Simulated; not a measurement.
## Geometry relaxation, with input and output: PbH$_{5}$CBr$_{3}$N$_{2}$ (part 1 of 3)

System: PbH$_{5}$CBr$_{3}$N$_{2}$ (Pmm2, 12 atoms in the cell).
Method: DFT PBEsol, scalar-relativistic, plane waves, PAW, no spin polarisation.

The structure derives from a Materials Project entry. Figures and captions count atoms from 1; the log counts them from 0 in places.

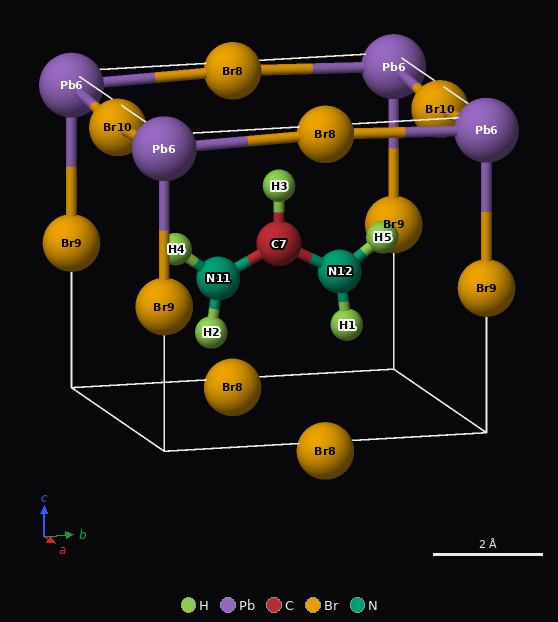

Fig. 1: The input geometry (ball-and-stick view of the cell of the calculation, seen slightly off an axis; atoms are numbered from 1 in the order of the input).

## Input file
```yaml
crystal:
  lattice:
    - [6.159407, 0.0, 0.0]
    - [0.0, 6.19973, 0.0]
    - [0.0, 0.0, 5.96885]
  atoms:
    - { symbol: H, position: [0.5, 0.710345, 0.257929] }
    - { symbol: H, position: [0.5, 0.289655, 0.257929] }
    - { symbol: H, position: [0.5, 0.5, 0.709226] }
    - { symbol: H, position: [0.5, 0.179218, 0.527662] }
    - { symbol: H, position: [0.5, 0.820782, 0.527662] }
    - { symbol: Pb, position: [0.0, 0.0, 0.955738] }
    - { symbol: C, position: [0.5, 0.5, 0.526531] }
    - { symbol: Br, position: [0.0, 0.5, 0.971698] }
    - { symbol: Br, position: [0.0, 0.0, 0.457121] }
    - { symbol: Br, position: [0.5, 0.0, 0.922531] }
    - { symbol: "N", position: [0.5, 0.311665, 0.427242] }
    - { symbol: "N", position: [0.5, 0.688335, 0.427242] }
basis:
  ecutwfc: 420
kpoints:
  mp_grid: { grid: [6, 6, 6] }
hamiltonian:
  xc: pbesol
scf:
  occupations: { method: gaussian, width: 0.02 }
output:
  forces: true
  stress: true
  eigenvalues: true
  write_density: true
  write_potential: true
  elf: true
  volumetric_format: npy
relax:
  adjacent_minimum: "off"
  f_tol: 0.005
  max_steps: 80
  cell: { stress_tol: 0.05 }
```

Machine: 4 threads of AMD EPYC (Zen 3), 24 GiB of memory available, shared host.

Command:
```bash
dft run input.yaml --threads 4 --pin off --max-ram 12288MiB --backend cpu --events-out ev --progress --plain --runs-dir out
```

## Log
```
Engine: dft, x86_64-unknown-linux-gnu
Pseudopotentials: kind: paw
Pseudopotential: H, paw, valence charge 1, recommended cutoff 420 eV (normal), H.paw
Pseudopotential: Pb, paw, valence charge 14, recommended cutoff 420 eV (normal), Pb.paw
Pseudopotential: C, paw, valence charge 4, recommended cutoff 420 eV (normal), C.paw
Pseudopotential: Br, paw, valence charge 7, recommended cutoff 420 eV (normal), Br.paw
Pseudopotential: N, paw, valence charge 5, recommended cutoff 420 eV (normal), N.paw
Functional definition: PBEsol
  exchange = pbesol_x
  correlation = pbesol_c
Crystal: 12 atoms, lattice volume = 227.930 Å³
Basis set: ecut = 420 eV, 4463 PW (Γ), exchange–correlation on 90×90×80 points (8 copies of the dense FFT grid, shifted against one another)
Bands: 39, of which v1, the nominal top of the filled ones, is band 27 counted from 1 (26 counted from 0)
Symmetry: 4 space group operations
Space group: Pmm2 (ITA 25), of the structure as read, at distance tolerance 6.1e-5 Å
k-points: 64 of 216 (time reversal used)
Non-local potential: H, projectors of the file, l = 0: 2, l = 1: 1
Non-local potential: Pb, projectors of the file, l = 0: 2, l = 1: 2, l = 2: 2, l = 3: 2
Non-local potential: C, projectors of the file, l = 0: 2, l = 1: 2, l = 2: 1
Non-local potential: Br, projectors of the file, l = 0: 2, l = 1: 2, l = 2: 2
Non-local potential: N, projectors of the file, l = 0: 2, l = 1: 2, l = 2: 1
PAW form: soft (Blöchl's): semilocal exchange-correlation on the pseudo side does not see the compensation charge
PAW frozen core: Pb, regenerated for the run's functional, and the local potential with it (the file was generated under x = pbe(κ = 0.804, μ = 0.2195149727645171), c = pbe(β = 0.06672455060314922))
PAW frozen core: C, regenerated for the run's functional, and the local potential with it (the file was generated under x = pbe(κ = 0.804, μ = 0.2195149727645171), c = pbe(β = 0.06672455060314922))
PAW frozen core: Br, regenerated for the run's functional, and the local potential with it (the file was generated under x = pbe(κ = 0.804, μ = 0.2195149727645171), c = pbe(β = 0.06672455060314922))
PAW frozen core: N, regenerated for the run's functional, and the local potential with it (the file was generated under x = pbe(κ = 0.804, μ = 0.2195149727645171), c = pbe(β = 0.06672455060314922))
PAW one-centre angular grid: H, 110 points (default); XC on 64 Gauss nodes
PAW one-centre angular grid: Pb, 590 points (default); XC on 64 Gauss nodes
PAW one-centre angular grid: C, 110 points (default); XC on 64 Gauss nodes
PAW one-centre angular grid: Br, 110 points (default); XC on 64 Gauss nodes
PAW one-centre angular grid: N, 110 points (default); XC on 64 Gauss nodes
Initial density: superposition of atomic densities (neutral atoms: chi_scale 0, normalization atom), corrected by the library's trained network
Initial wavefunctions: pseudopotential atomic-orbital guess
Functional: x = pbesol(κ = 0.804, μ = 0.12345679012345678), c = pbesol(β = 0.046)
SCF iter   1: F=—  HF=-21052.116874 eV  |F-HF|=—  |Δ(HF+E_count)|=         —  Δρ=4.22e-3  dr2=5.56e-2  ethr=1.77e-3  ⟨swp⟩=7.8  Hψ=13531  notcnv=0  defer=55
preconditioner: auto → Resta (q_TF=auto, 2.146 Å⁻¹)  ε∞=2.6  [insulator: Δε(μ)=1.662 eV  Ē_g=14.077 eV  σ=0.020 eV  W_gap=1.00  n_scr=32 (ndim 8)  ℏωp=17.7 eV  f_vac=0.097  D(μ)=0.00/eV (n_scr^D=0)  ε∞_Penn≈2.6]
SCF iter   2: F=—  HF=-21052.102935 eV  |F-HF|=—  |Δ(HF+E_count)|=   1.39e-2  Δρ=1.88e-3  dr2=1.12e-2  ethr=1.03e-4  ⟨swp⟩=2.3  Hψ=4355  notcnv=0  defer=435
SCF iter   3: F=—  HF=-21052.100328 eV  |F-HF|=—  |Δ(HF+E_count)|=   2.61e-3  Δρ=4.92e-4  dr2=1.16e-3  ethr=2.07e-5  ⟨swp⟩=2.3  Hψ=3495  notcnv=0  defer=435
SCF iter   4: F=—  HF=-21052.100371 eV  |F-HF|=—  |Δ(HF+E_count)|=   4.27e-5  Δρ=2.85e-4  dr2=1.86e-4  ethr=2.15e-6  ⟨swp⟩=2.0  Hψ=3914  notcnv=0  defer=435
SCF iter   5: F=—  HF=-21052.100394 eV  |F-HF|=—  |Δ(HF+E_count)|=   2.35e-5  Δρ=9.32e-5  dr2=2.55e-5  ethr=3.45e-7  ⟨swp⟩=2.0  Hψ=3494  notcnv=0  defer=435
SCF iter   6: F=—  HF=-21052.100374 eV  |F-HF|=—  |Δ(HF+E_count)|=   2.06e-5  Δρ=1.86e-5  dr2=1.35e-6  ethr=4.73e-8  ⟨swp⟩=2.0  Hψ=3768  notcnv=0  defer=435
SCF iter   7: F=—  HF=-21052.100377 eV  |F-HF|=—  |Δ(HF+E_count)|=   2.81e-6  Δρ=4.38e-6  dr2=1.04e-7  ethr=2.51e-9  ⟨swp⟩=2.0  Hψ=3203  notcnv=0  defer=435
SCF iter   8: F=-21052.100377 eV  HF=-21052.100377 eV  |F-HF|=1.37e-8  |Δ(HF+E_count)|=   2.31e-7  Δρ=1.87e-6  dr2=1.51e-8  ethr=1.85e-10  ⟨swp⟩=18.6  Hψ=22391  notcnv=0
SCF 1 converged in 8 iterations: F = -21052.100377 eV  dr2 = 1.51e-8
  greatest PAW one-centre occupation: 0.982 electrons in one spin orbital (limit 2), on the Pb atom at site 5 (counted from 0), in its partial waves of l = 2
relax step   1: F+E_penalty+E_count = -21052.10037684 eV  Δ(F+E_penalty+E_count) = +0.000e0 eV  max|allowed force component| = 3.786e-1 eV/Å  Δτ_max = 0.0000 Å  P = -0.942 GPa  Ω = 227.930 Å³  (8 SCF iters, dr2 threshold 1.00e-7 eV, accepted)
Crystal: 12 atoms, lattice volume = 217.003 Å³
Basis set: ecut = 420 eV, 4247 PW (Γ), exchange–correlation on 90×90×80 points (8 copies of the dense FFT grid, shifted against one another)
Initial density: handed on by an earlier stage of this run
Initial wavefunctions: those handed on with the density
iter 1 solved again at ethr=6.41e-5 eV; its pass at ethr=3.10e-3 eV (dr2=3.46e-2 eV) is discarded
SCF iter   1: F=—  HF=-21052.165130 eV  |F-HF|=—  |Δ(HF+E_count)|=         —  Δρ=4.66e-3  dr2=3.45e-2  ethr=6.41e-5  ⟨swp⟩=3.6  Hψ=14103  notcnv=0
preconditioner: auto → Resta (q_TF=auto, 2.164 Å⁻¹)  ε∞=2.6  [insulator: Δε(μ)=1.500 eV  Ē_g=14.206 eV  σ=0.020 eV  W_gap=1.00  n_scr=32 (ndim 8)  ℏωp=18.2 eV  f_vac=0.068  D(μ)=0.00/eV (n_scr^D=0)  ε∞_Penn≈2.6]
SCF iter   2: F=—  HF=-21052.157837 eV  |F-HF|=—  |Δ(HF+E_count)|=   7.29e-3  Δρ=2.38e-3  dr2=7.83e-3  ethr=6.40e-5  ⟨swp⟩=3.9  Hψ=4822  notcnv=0
SCF iter   3: F=—  HF=-21052.156726 eV  |F-HF|=—  |Δ(HF+E_count)|=   1.11e-3  Δρ=4.78e-4  dr2=5.94e-4  ethr=1.45e-5  ⟨swp⟩=3.1  Hψ=4643  notcnv=0
SCF iter   4: F=—  HF=-21052.156715 eV  |F-HF|=—  |Δ(HF+E_count)|=   1.07e-5  Δρ=2.17e-4  dr2=8.69e-5  ethr=1.10e-6  ⟨swp⟩=2.0  Hψ=3964  notcnv=0
SCF iter   5: F=—  HF=-21052.156737 eV  |F-HF|=—  |Δ(HF+E_count)|=   2.14e-5  Δρ=5.48e-5  dr2=7.66e-6  ethr=1.61e-7  ⟨swp⟩=2.0  Hψ=3846  notcnv=0
SCF iter   6: F=-21052.156750 eV  HF=-21052.156749 eV  |F-HF|=8.93e-7  |Δ(HF+E_count)|=   1.28e-5  Δρ=1.15e-5  dr2=4.05e-7  ethr=2.22e-9  ⟨swp⟩=16.3  Hψ=23977  notcnv=0
SCF 2 converged in 6 iterations: F = -21052.156750 eV  dr2 = 4.05e-7
relax step   2: F+E_penalty+E_count = -21052.15675034 eV  Δ(F+E_penalty+E_count) = -5.637e-2 eV  max|allowed force component| = 1.396e-1 eV/Å  Δτ_max = 0.0423 Å  P = +0.028 GPa  Ω = 217.003 Å³  energy of the carried Pulay correction = +1.211e-2 eV  (6 SCF iters, dr2 threshold 1.20e-6 eV, accepted)
Crystal: 12 atoms, lattice volume = 216.296 Å³
Basis set: ecut = 420 eV, 4227 PW (Γ), exchange–correlation on 90×90×80 points (8 copies of the dense FFT grid, shifted against one another)
iter 1 solved again at ethr=5.32e-6 eV; its pass at ethr=3.10e-3 eV (dr2=2.88e-3 eV) is discarded
SCF iter   1: F=—  HF=-21052.160051 eV  |F-HF|=—  |Δ(HF+E_count)|=         —  Δρ=1.55e-3  dr2=2.47e-3  ethr=5.32e-6  ⟨swp⟩=3.3  Hψ=12559  notcnv=0
preconditioner: auto → Resta (q_TF=auto, 2.165 Å⁻¹)  ε∞=2.6  [insulator: Δε(μ)=1.519 eV  Ē_g=14.192 eV  σ=0.020 eV  W_gap=1.00  n_scr=32 (ndim 8)  ℏωp=18.2 eV  f_vac=0.074  D(μ)=0.00/eV (n_scr^D=0)  ε∞_Penn≈2.6]
SCF iter   2: F=—  HF=-21052.159585 eV  |F-HF|=—  |Δ(HF+E_count)|=   4.66e-4  Δρ=7.16e-4  dr2=4.49e-4  ethr=4.58e-6  ⟨swp⟩=2.4  Hψ=3417  notcnv=0
SCF iter   3: F=—  HF=-21052.159507 eV  |F-HF|=—  |Δ(HF+E_count)|=   7.85e-5  Δρ=1.16e-4  dr2=1.89e-5  ethr=8.31e-7  ⟨swp⟩=2.0  Hψ=3279  notcnv=0
SCF iter   4: F=—  HF=-21052.159511 eV  |F-HF|=—  |Δ(HF+E_count)|=   4.32e-6  Δρ=3.64e-5  dr2=3.26e-6  ethr=3.50e-8  ⟨swp⟩=2.0  Hψ=4180  notcnv=0
SCF iter   5: F=-21052.159512 eV  HF=-21052.159512 eV  |F-HF|=1.99e-7  |Δ(HF+E_count)|=   8.12e-7  Δρ=1.29e-5  dr2=4.40e-7  ethr=2.22e-9  ⟨swp⟩=15.2  Hψ=22507  notcnv=0
SCF 3 converged in 5 iterations: F = -21052.159512 eV  dr2 = 4.40e-7
relax step   3: F+E_penalty+E_count = -21052.15951195 eV  Δ(F+E_penalty+E_count) = -2.762e-3 eV  max|allowed force component| = 3.500e-2 eV/Å  Δτ_max = 0.0312 Å  P = +0.044 GPa  Ω = 216.296 Å³  energy of the carried Pulay correction = +1.291e-2 eV  (5 SCF iters, dr2 threshold 1.20e-6 eV, accepted)
Crystal: 12 atoms, lattice volume = 216.425 Å³
Basis set: ecut = 420 eV, 4235 PW (Γ), exchange–correlation on 90×90×80 points (8 copies of the dense FFT grid, shifted against one another)
iter 1 solved again at ethr=4.05e-6 eV; its pass at ethr=3.10e-3 eV (dr2=2.19e-3 eV) is discarded
SCF iter   1: F=—  HF=-21052.160315 eV  |F-HF|=—  |Δ(HF+E_count)|=         —  Δρ=1.46e-3  dr2=2.03e-3  ethr=4.05e-6  ⟨swp⟩=3.2  Hψ=12263  notcnv=0
preconditioner: auto → Resta (q_TF=auto, 2.165 Å⁻¹)  ε∞=2.6  [insulator: Δε(μ)=1.518 eV  Ē_g=14.187 eV  σ=0.020 eV  W_gap=1.00  n_scr=32 (ndim 8)  ℏωp=18.2 eV  f_vac=0.076  D(μ)=0.00/eV (n_scr^D=0)  ε∞_Penn≈2.6]
SCF iter   2: F=—  HF=-21052.159972 eV  |F-HF|=—  |Δ(HF+E_count)|=   3.43e-4  Δρ=6.86e-4  dr2=4.08e-4  ethr=3.75e-6  ⟨swp⟩=2.0  Hψ=2746  notcnv=0
SCF iter   3: F=—  HF=-21052.159951 eV  |F-HF|=—  |Δ(HF+E_count)|=   2.10e-5  Δρ=8.04e-5  dr2=9.93e-6  ethr=7.56e-7  ⟨swp⟩=2.6  Hψ=4038  notcnv=0
SCF iter   4: F=—  HF=-21052.159914 eV  |F-HF|=—  |Δ(HF+E_count)|=   3.76e-5  Δρ=2.00e-5  dr2=1.23e-6  ethr=1.84e-8  ⟨swp⟩=2.0  Hψ=3802  notcnv=0
SCF iter   5: F=—  HF=-21052.159915 eV  |F-HF|=—  |Δ(HF+E_count)|=   9.32e-7  Δρ=1.17e-5  dr2=2.81e-7  ethr=2.27e-9  ⟨swp⟩=2.0  Hψ=4197  notcnv=0
SCF iter   6: F=-21052.159915 eV  HF=-21052.159915 eV  |F-HF|=1.54e-8  |Δ(HF+E_count)|=   1.96e-8  Δρ=3.24e-6  dr2=2.30e-8  ethr=1.42e-10  ⟨swp⟩=13.3  Hψ=19554  notcnv=0
SCF 4 converged in 6 iterations: F = -21052.159915 eV  dr2 = 2.30e-8
relax step   4: F+E_penalty+E_count = -21052.15991474 eV  Δ(F+E_penalty+E_count) = -4.028e-4 eV  max|allowed force component| = 2.559e-2 eV/Å  Δτ_max = 0.0335 Å  P = +0.007 GPa  Ω = 216.425 Å³  energy of the carried Pulay correction = +1.277e-2 eV  (6 SCF iters, dr2 threshold 7.65e-8 eV, accepted)
Crystal: 12 atoms, lattice volume = 216.652 Å³
iter 1 solved again at ethr=5.71e-6 eV; its pass at ethr=3.10e-3 eV (dr2=3.08e-3 eV) is discarded
SCF iter   1: F=—  HF=-21052.160457 eV  |F-HF|=—  |Δ(HF+E_count)|=         —  Δρ=1.71e-3  dr2=2.84e-3  ethr=5.71e-6  ⟨swp⟩=3.2  Hψ=12825  notcnv=0
preconditioner: auto → Resta (q_TF=auto, 2.164 Å⁻¹)  ε∞=2.6  [insulator: Δε(μ)=1.514 eV  Ē_g=14.187 eV  σ=0.020 eV  W_gap=1.00  n_scr=32 (ndim 8)  ℏωp=18.2 eV  f_vac=0.077  D(μ)=0.00/eV (n_scr^D=0)  ε∞_Penn≈2.6]
SCF iter   2: F=—  HF=-21052.159933 eV  |F-HF|=—  |Δ(HF+E_count)|=   5.24e-4  Δρ=7.95e-4  dr2=5.43e-4  ethr=5.26e-6  ⟨swp⟩=2.0  Hψ=2758  notcnv=0
SCF iter   3: F=—  HF=-21052.159894 eV  |F-HF|=—  |Δ(HF+E_count)|=   3.91e-5  Δρ=1.05e-4  dr2=1.71e-5  ethr=1.00e-6  ⟨swp⟩=2.2  Hψ=3481  notcnv=0
SCF iter   4: F=—  HF=-21052.159833 eV  |F-HF|=—  |Δ(HF+E_count)|=   6.03e-5  Δρ=4.58e-5  dr2=4.37e-6  ethr=3.17e-8  ⟨swp⟩=2.0  Hψ=4069  notcnv=0
SCF iter   5: F=—  HF=-21052.159834 eV  |F-HF|=—  |Δ(HF+E_count)|=   2.66e-7  Δρ=1.17e-5  dr2=3.76e-7  ethr=8.09e-9  ⟨swp⟩=2.0  Hψ=3873  notcnv=0
SCF iter   6: F=-21052.159834 eV  HF=-21052.159834 eV  |F-HF|=3.92e-8  |Δ(HF+E_count)|=   3.34e-7  Δρ=3.01e-6  dr2=2.38e-8  ethr=7.58e-11  ⟨swp⟩=13.7  Hψ=20368  notcnv=0
SCF 5 converged in 6 iterations: F = -21052.159834 eV  dr2 = 2.38e-8
relax step   5: F+E_penalty+E_count = -21052.15983412 eV  Δ(F+E_penalty+E_count) = +8.062e-5 eV  max|allowed force component| = 1.293e-2 eV/Å  Δτ_max = 0.0332 Å  P = -0.005 GPa  Ω = 216.652 Å³  energy of the carried Pulay correction = +1.251e-2 eV  (6 SCF iters, dr2 threshold 4.09e-8 eV, accepted)
Crystal: 12 atoms, lattice volume = 216.684 Å³
iter 1 solved again at ethr=3.30e-7 eV; its pass at ethr=3.10e-3 eV (dr2=1.78e-4 eV) is discarded
SCF iter   1: F=—  HF=-21052.159921 eV  |F-HF|=—  |Δ(HF+E_count)|=         —  Δρ=3.60e-4  dr2=1.74e-4  ethr=3.30e-7  ⟨swp⟩=3.2  Hψ=12501  notcnv=0
preconditioner: auto → Resta (q_TF=auto, 2.164 Å⁻¹)  ε∞=2.6  [insulator: Δε(μ)=1.506 eV  Ē_g=14.186 eV  σ=0.020 eV  W_gap=1.00  n_scr=32 (ndim 8)  ℏωp=18.2 eV  f_vac=0.077  D(μ)=0.00/eV (n_scr^D=0)  ε∞_Penn≈2.6]
SCF iter   2: F=—  HF=-21052.159891 eV  |F-HF|=—  |Δ(HF+E_count)|=   3.04e-5  Δρ=1.76e-4  dr2=4.17e-5  ethr=3.22e-7  ⟨swp⟩=2.0  Hψ=2738  notcnv=0
SCF iter   3: F=—  HF=-21052.159890 eV  |F-HF|=—  |Δ(HF+E_count)|=   9.14e-7  Δρ=3.06e-5  dr2=1.85e-6  ethr=7.72e-8  ⟨swp⟩=2.5  Hψ=3928  notcnv=0
SCF iter   4: F=—  HF=-21052.159823 eV  |F-HF|=—  |Δ(HF+E_count)|=   6.64e-5  Δρ=1.10e-5  dr2=2.55e-7  ethr=3.42e-9  ⟨swp⟩=2.0  Hψ=4076  notcnv=0
SCF iter   5: F=—  HF=-21052.159823 eV  |F-HF|=—  |Δ(HF+E_count)|=   6.10e-8  Δρ=4.32e-6  dr2=3.98e-8  ethr=4.72e-10  ⟨swp⟩=2.0  Hψ=3977  notcnv=0
SCF iter   6: F=-21052.159823 eV  HF=-21052.159823 eV  |F-HF|=4.29e-9  |Δ(HF+E_count)|=   2.00e-8  Δρ=1.11e-6  dr2=2.96e-9  ethr=1.93e-11  ⟨swp⟩=11.0  Hψ=16422  notcnv=0
SCF 6 converged in 6 iterations: F = -21052.159823 eV  dr2 = 2.96e-9
```

Run time: the PBEsol cell relaxation behind this (12 atoms in its input) took 1.9 min (wall time) on 4 threads of AMD EPYC 7B13 (Zen 3). The machine was shared with other jobs. The program was a development build.
